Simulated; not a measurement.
Single-point calculation of Mn$_{3}$Sn (part 1 of 2)

The run: single-point calculation of Mn$_{3}$Sn (8 atoms in the cell). Method and program: DFT r2SCAN, scalar-relativistic, plane waves, PAW, spin-polarised.

The structure derives from an entry of the Crystallography Open Database. Figures and captions count atoms from 1; the log counts them from 0 in places.

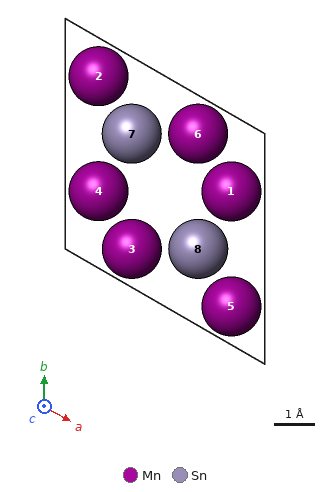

*The input geometry (spheres-only view of the cell of the calculation, along the c axis; atoms are numbered from 1 in the order of the input).*

The input
```yaml
crystal:
  lattice:
    - [5.8882883115, 0.0, 0.0]
    - [-2.9441441557, 5.0994072626, 0.0]
    - [0.0, 0.0, 4.7043996563]
  atoms:
    - { symbol: Mn, position: [0.833, 0.666, 0.25], spin: 3.65 }
    - { symbol: Mn, position: [0.167, 0.833, 0.75], spin: 3.65 }
    - { symbol: Mn, position: [0.334, 0.167, 0.25], spin: 3.65 }
    - { symbol: Mn, position: [0.167, 0.334, 0.75], spin: 3.65 }
    - { symbol: Mn, position: [0.833, 0.167, 0.25], spin: 3.65 }
    - { symbol: Mn, position: [0.666, 0.833, 0.75], spin: 3.65 }
    - { symbol: Sn, position: [0.3333333333, 0.6666666667, 0.25], spin: -0.16 }
    - { symbol: Sn, position: [0.6666666667, 0.3333333333, 0.75], spin: -0.16 }
magnetization:
  spin_polarized: true
basis:
  ecutwfc: 500
  fft_grid_basis: typed
kpoints:
  mp_grid: { grid: [9, 9, 8] }
hamiltonian:
  xc: r2scan
  pseudopotentials: { kind: paw }
scf:
  occupations: { method: gaussian, width: 0.05 }
output:
  forces: true
  stress: true
  eigenvalues: true
  bader: true
  write_density: true
  volumetric_format: npy
  populations: true
  elf: true
```

Hardware: 2 threads of Arm Neoverse N1, 54 GiB of memory available, shared host.

Launched with:
```bash
dft run input.yaml --threads 2 --pin off --max-ram 4096MiB --backend cpu --events-out ev --progress --plain --runs-dir out
```

Output
```
Engine: dft, aarch64-unknown-linux-gnu
Pseudopotentials: kind: paw
Pseudopotential: Mn, paw, valence charge 15, recommended cutoff 500 eV (meta_gga), Mn.paw
Pseudopotential: Sn, paw, valence charge 14, recommended cutoff 500 eV (meta_gga), Sn.paw
Functional definition: r2SCAN
  parameter k0 = 0.174
  parameter k1 = 0.065
  parameter a1 = 4.9479
  exchange = r2scan_x(k0 = k0, k1 = k1, a1 = a1)
  correlation = r2scan_c
Crystal: 8 atoms, lattice volume = 141.258 Å³
Basis set: ecut = 500 eV, 3629 PW (Γ), exchange–correlation on 180×180×144 points (64 copies of the dense FFT grid, shifted against one another)
Bands: 85, of which v1, the nominal top of the filled ones, is band 59 counted from 1 (58 counted from 0)
Symmetry: 24 space group operations
Space group: P63/mmc (ITA 194), of the structure as read, at distance tolerance 5.2e-5 Å
Magnetic group: BNS 194.263 (UNI 1493), of the structure as read, at distance tolerance 5.2e-5 Å
k-points: 60 of 648
Non-local potential: Mn, projectors of the file, l = 0: 3, l = 1: 2, l = 2: 3, l = 3: 1
Non-local potential: Sn, projectors of the file, l = 0: 2, l = 1: 2, l = 2: 2, l = 3: 2
PAW form: soft (Blöchl's): semilocal exchange-correlation on the pseudo side does not see the compensation charge
PAW frozen core: Mn, regenerated for the run's functional (the file was generated under x = pbe(κ = 0.804, μ = 0.2195149727645171), c = pbe(β = 0.06672455060314922))
PAW frozen core: Sn, regenerated for the run's functional (the file was generated under x = pbe(κ = 0.804, μ = 0.2195149727645171), c = pbe(β = 0.06672455060314922))
PAW one-centre angular grid: Mn, 590 points (default); XC on 160 Gauss nodes
PAW one-centre angular grid: Sn, 590 points (default); XC on 249 of its mesh's 2787 points in the sphere
Initial density: superposition of atomic densities (chi_scale 0.1, normalization cell)
Starting moments: Σ|m| = 22.22 μB on 8 of 8 sites
Initial wavefunctions: pseudopotential atomic-orbital guess
Functional: x = r2scan, c = r2scan; τ floored in thin density (d = 2e-4 eV/Å³)
iter 1 solved again at ethr=7.73e-4 eV; its pass at ethr=3.10e-3 eV (dr2=9.12e-1 eV) is discarded
SCF iter   1: F=—  HF=-35497.114304 eV  |F-HF|=—  |Δ(HF+E_count)|=         —  Δρ=3.39e-2 (↑3.39e-2 ↓3.02e-2)  dr2=1.06e0  dr2_τ=2.56e-2  dr2_m=1.15e0  M=22.316 μB ∫|m|=23.157 μB  β_m=1.00  ethr=7.73e-4  ⟨swp⟩=3.3  Hψ=57108  notcnv=0  defer=1
Mixer restart at iter 1: flushing history
eigensolver tolerance schedule calibrated: the retry pair's looser diagonalisation under-reported the residual by θ = 0.14 (0.24/decade); ethr = c·dr2/N_el runs at the constant in force after the calibration composes with the one it found (an armed cap, an earlier calibration), c = 1.8e-2
preconditioner: auto → Kerker (q_TF=auto, 2.648 Å⁻¹)  [metal: Δε(μ)=0.005 eV  Ē_g=12.330 eV  σ=0.050 eV  W_gap=0.06  n_scr=44 (ndim 8)  ℏωp=26.1 eV  f_vac=0.000  D(μ)=7.45/eV (n_scr^D=70)]
spin=Collinear: Kerker preconditioning applied to the charge; magnetization (m = ρ↑ − ρ↓) channel mixes plain (no charge-response kernel on spin).
SCF iter   2: F=—  HF=-35498.080052 eV  |F-HF|=—  |Δ(HF+E_count)|=         —  Δρ=1.38e-2 (↑1.38e-2 ↓9.91e-3)  dr2=7.55e-1  dr2_τ=4.32e-3  dr2_m=3.97e-2  M=22.293 μB ∫|m|=23.608 μB  β_m=1.00  ethr=1.60e-4  ⟨swp⟩=3.4  Hψ=24526  notcnv=0  defer=808
Mixer restart at iter 2: flushing history
SCF iter   3: F=—  HF=-35499.372579 eV  |F-HF|=—  |Δ(HF+E_count)|=    1.29e0  Δρ=1.15e-2 (↑1.15e-2 ↓7.88e-3)  dr2=5.75e-1  dr2_τ=2.73e-3  dr2_m=1.36e-2  M=22.430 μB ∫|m|=23.865 μB  β_m=1.00  ethr=1.13e-4  ⟨swp⟩=2.1  Hψ=16307  notcnv=0  defer=1166  κ⁻¹=1.0e0(r=1)
SCF iter   4: F=—  HF=-35501.142036 eV  |F-HF|=—  |Δ(HF+E_count)|=    1.77e0  Δρ=4.82e-3 (↑3.50e-3 ↓4.82e-3)  dr2=1.20e-1  dr2_τ=1.04e-3  dr2_m=3.26e-3  M=22.994 μB ∫|m|=24.454 μB  β_m=1.00  ethr=8.62e-5  ⟨swp⟩=3.0  Hψ=21150  notcnv=0  defer=1166  κ⁻¹=3.3e-2(r=2)
SCF iter   5: F=—  HF=-35501.183996 eV  |F-HF|=—  |Δ(HF+E_count)|=         —  Δρ=2.40e-3 (↑1.95e-3 ↓2.40e-3)  dr2=1.09e-2  dr2_τ=3.54e-4  dr2_m=2.36e-3  M=23.324 μB ∫|m|=24.650 μB  β_m=1.00  ethr=1.80e-5  ⟨swp⟩=2.1  Hψ=20798  notcnv=0  defer=1146
Mixer restart at iter 5: flushing history
SCF iter   6: F=—  HF=-35501.202242 eV  |F-HF|=—  |Δ(HF+E_count)|=   1.82e-2  Δρ=1.58e-3 (↑1.23e-3 ↓1.58e-3)  dr2=6.23e-3  dr2_τ=1.36e-4  dr2_m=2.27e-4  M=23.349 μB ∫|m|=24.698 μB  β_m=1.00  ethr=1.63e-6  ⟨swp⟩=2.0  Hψ=19298  notcnv=0  defer=1148  κ⁻¹=1.0e0(r=1)
SCF iter   7: F=—  HF=-35501.224433 eV  |F-HF|=—  |Δ(HF+E_count)|=   2.22e-2  Δρ=1.02e-3 (↑8.20e-4 ↓1.02e-3)  dr2=3.19e-3  dr2_τ=4.07e-5  dr2_m=3.60e-5  M=23.400 μB ∫|m|=24.755 μB  β_m=1.00  ethr=9.34e-7  ⟨swp⟩=2.0  Hψ=19252  notcnv=0  defer=1148  κ⁻¹=8.6e-2(r=2)
SCF iter   8: F=—  HF=-35501.232161 eV  |F-HF|=—  |Δ(HF+E_count)|=   7.73e-3  Δρ=8.36e-4 (↑6.04e-4 ↓8.36e-4)  dr2=2.50e-3  dr2_τ=2.07e-5  dr2_m=3.24e-5  M=23.428 μB ∫|m|=24.776 μB  β_m=1.00  ethr=4.78e-7  ⟨swp⟩=2.0  Hψ=18505  notcnv=0  defer=1148  κ⁻¹=8.8e-3(r=3)
SCF iter   9: F=—  HF=-35501.237815 eV  |F-HF|=—  |Δ(HF+E_count)|=   5.65e-3  Δρ=2.63e-4 (↑2.47e-4 ↓2.63e-4)  dr2=4.14e-4  dr2_τ=1.31e-6  dr2_m=1.64e-5  M=23.477 μB ∫|m|=24.810 μB  β_m=1.00  ethr=3.75e-7  ⟨swp⟩=2.0  Hψ=17194  notcnv=0  defer=1148  κ⁻¹=7.0e-4(r=4)
SCF iter  10: F=—  HF=-35501.237891 eV  |F-HF|=—  |Δ(HF+E_count)|=   7.61e-5  Δρ=2.09e-4 (↑1.62e-4 ↓2.09e-4)  dr2=1.85e-4  dr2_τ=1.78e-6  dr2_m=3.69e-6  M=23.482 μB ∫|m|=24.822 μB  β_m=1.00  ethr=6.20e-8  ⟨swp⟩=2.5  Hψ=17054  notcnv=0  defer=1148  κ⁻¹=3.9e-4(r=5)
SCF iter  11: F=—  HF=-35501.237894 eV  |F-HF|=—  |Δ(HF+E_count)|=   2.90e-6  Δρ=6.22e-5 (↑6.22e-5 ↓5.45e-5)  dr2=1.09e-5  dr2_τ=1.90e-7  dr2_m=5.73e-7  M=23.485 μB ∫|m|=24.825 μB  β_m=1.00  ethr=2.77e-8  ⟨swp⟩=2.0  Hψ=17308  notcnv=0  defer=1148  κ⁻¹=1.3e-4(r=6)
SCF iter  12: F=—  HF=-35501.237906 eV  |F-HF|=—  |Δ(HF+E_count)|=   1.22e-5  Δρ=3.32e-5 (↑2.25e-5 ↓3.32e-5)  dr2=1.70e-6  dr2_τ=2.80e-8  dr2_m=4.38e-7  M=23.485 μB ∫|m|=24.823 μB  β_m=1.00  ethr=1.63e-9  ⟨swp⟩=2.6  Hψ=17522  notcnv=0  defer=1148  κ⁻¹=6.9e-5(r=7)
SCF iter  13: F=—  HF=-35501.237917 eV  |F-HF|=—  |Δ(HF+E_count)|=   1.08e-5  Δρ=2.07e-5 (↑1.52e-5 ↓2.07e-5)  dr2=1.15e-6  dr2_τ=8.24e-9  dr2_m=7.46e-8  M=23.484 μB ∫|m|=24.823 μB  β_m=1.00  ethr=2.54e-10  ⟨swp⟩=2.0  Hψ=17302  notcnv=0  defer=1148  κ⁻¹=1.7e-5(r=8)
SCF iter  14: F=—  HF=-35501.237931 eV  |F-HF|=—  |Δ(HF+E_count)|=   1.38e-5  Δρ=1.16e-5 (↑1.11e-5 ↓1.16e-5)  dr2=5.25e-7  dr2_τ=3.79e-9  dr2_m=2.51e-8  M=23.483 μB ∫|m|=24.822 μB  β_m=1.00  ethr=1.73e-10  ⟨swp⟩=2.2  Hψ=17377  notcnv=0  defer=1148  κ⁻¹=1.3e-5(r=8)
SCF iter  15: F=—  HF=-35501.237935 eV  |F-HF|=—  |Δ(HF+E_count)|=   4.14e-6  Δρ=5.07e-6 (↑4.83e-6 ↓5.07e-6)  dr2=6.98e-8  dr2_τ=1.77e-9  dr2_m=2.25e-9  M=23.482 μB ∫|m|=24.820 μB  β_m=1.00  ethr=7.86e-11  ⟨swp⟩=2.5  Hψ=19610  notcnv=0  defer=1148  κ⁻¹=5.2e-6(r=8)
SCF iter  16: F=—  HF=-35501.237935 eV  |F-HF|=—  |Δ(HF+E_count)|=   7.31e-8  Δρ=4.08e-6 (↑4.08e-6 ↓3.38e-6)  dr2=2.69e-8  dr2_τ=7.45e-10  dr2_m=1.97e-9  M=23.482 μB ∫|m|=24.820 μB  β_m=1.00  ethr=1.05e-11  ⟨swp⟩=2.2  Hψ=17334  notcnv=0  defer=1148  κ⁻¹=3.4e-6(r=8)
SCF iter  17: F=—  HF=-35501.237935 eV  |F-HF|=—  |Δ(HF+E_count)|=   3.62e-7  Δρ=2.19e-6 (↑2.19e-6 ↓1.27e-6)  dr2=7.09e-9  dr2_τ=8.19e-11  dr2_m=6.17e-10  M=23.482 μB ∫|m|=24.821 μB  β_m=1.00  ethr=4.03e-12  ⟨swp⟩=3.0  Hψ=21975  notcnv=0  defer=1148  κ⁻¹=5.4e-6(r=8)
SCF iter  18: F=-35501.237935 eV  HF=-35501.237935 eV  |F-HF|=1.07e-9  |Δ(HF+E_count)|=   7.46e-9  Δρ=6.47e-7 (↑6.47e-7 ↓6.44e-7)  dr2=6.55e-10  dr2_τ=1.74e-11  dr2_m=2.79e-10  M=23.482 μB ∫|m|=24.821 μB  ethr=1.06e-12  ⟨swp⟩=8.0  Hψ=45924  notcnv=0
SCF 1 converged in 18 iterations: F = -35501.237935 eV  dr2 = 6.55e-10
  greatest PAW one-centre occupation: 1.004 electrons in one spin orbital (limit 2), on the Mn atom at site 4 (counted from 0), in its partial waves of l = 1
```

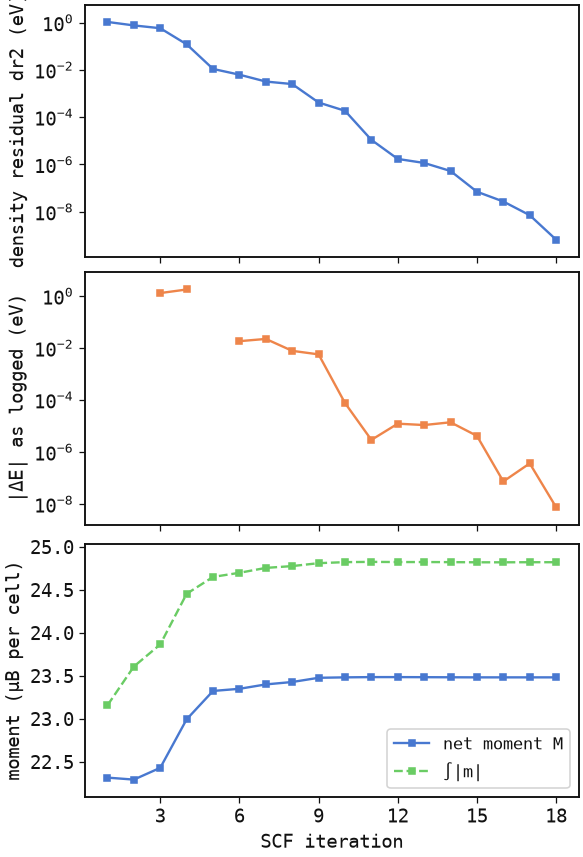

*Convergence of the self-consistent field: density residual dr2, size of the energy change and magnetic moment against the SCF iteration.*

The residual falls at every step. The net moment goes from 22.3 to 23.5 μB per cell.

```
WARN: an SCF from ferrimagnetic starting moments (-3.95, 3.95, 3.95, -3.95, 3.95, 3.95, -0.16, -0.16 Bohr magnetons, atom by atom) was not made, by what the run has read of turns of its moments that order reads lower: the deck asks for what bars it, or types moments that do (magnetization.spin_polarized, in the input reference, names some of the keys), or the run goes by scf.lower_state_search: light, the default, which as a rule tries one only behind a close that has lost an order of both signs, or on which an open d or half-filled 4f shell of a PAW file has lost a moment that was set nearer to Hund's than to what is left; or, under a Hubbard U, one that names an f shell that the input leaves bare beside given moments, or a larger moment for a shell of low spin that is given one. standard, with a start from the atoms, tries one behind each close (in a relaxation, ahead of its steps or at their end). To set out from that order, type those moments (crystal.atoms[].spin; where shells were raised to Hund's moment, beside crystal.symmetry.detect: false) under scf.lower_state_search: light. The bands of the close that named these starting moments, or of the one ahead of a search that led to it (under cold or Methfessel-Paxton smearing those of the Gaussian ahead of it) read a cost of -508.63 meV for the turn to them, carried on from a small turn (-508.63 by the pairs of d shells alone)
this state was not tested for a lower state beside it, because the mixer in use, unlike msr1, does not test its closes by its own steps (another_mixer; see scf.mixing.algorithm and scf.lower_state_search)
SCF converged after 18 iterations
Magnetization: 23.4820 μB (70.7410 up, 47.2590 down)
Absolute magnetization: 24.8277 μB (∫|ρ↑−ρ↓|, with the PAW one-centre terms)
Spin contamination: 0.8156 ħ² per cell (⟨S²⟩ above its minimum at these occupations)
Per-site moments (μB) at R_I (Å): [(3.9513788847946314, 1.1962945595357215), (3.951378884794637, 1.1962945595357208), (3.9513788847946354, 1.1962945595357213), (3.951378884794631, 1.1962945595357213), (3.951378884794634, 1.196294559535721), (3.951378884794634, 1.1962945595357215), (-0.1457692576437611, 1.1962945595357208), (-0.14576925764376258, 1.196294559535721)]
Free energy (F): -35501.237935 eV
Harris-Foulkes:  -35501.237935 eV  (|F-HF|=1.07e-9)
Internal energy: -35501.229854 eV  (E = F + TS)
E sigma→0 (E₀):  -35501.233895 eV
Entropy (-TS):   -0.008081 eV (-1.010 meV/atom)
Fermi energy:    13.618007 eV
--- Per-component energies (eV) ---
  E_band       = -1778.632629
  E_kinetic    = 2178.623087
  E_local      = -13569.732711  (includes V_loc(G=0)·N_el)
  E_nonlocal   = 1446.005439
  E_hartree    = 5963.937681
  E_xc         = -1392.719940
  E_vxc        = -1157.141772  (∫ρ·V_xc dr)
  E_paw        = -16223.305916  (= ΣΔE_a)
  E_vpaw       = -2682.982833  (= ΣTr[D̂ρ^β])
  E_aug_tail   = -0.000027  (compensation charges beyond the density's cutoff)
  E_vtau       = 78.718560  (kinetic-family band-sum trace: ∫τ·v_τ [+ j·A + Jᵃ·Aᵃ] dr)
  E_ewald      = -13903.809848
  E_core_change = -0.227619  (= ΣΔE_core)
  E_smearing   = -0.008081  (= −TS)
  E_closure    = 0.000000  (closes the sum)
  Σ components = -35501.237935   (vs F -35501.237935, Δ=0.00e0)
```

Run time: the run behind this (8 atoms in its input) needed 8 min of wall time on 2 threads of Arm Neoverse N1. The machine was shared with other jobs. The program was a development build.
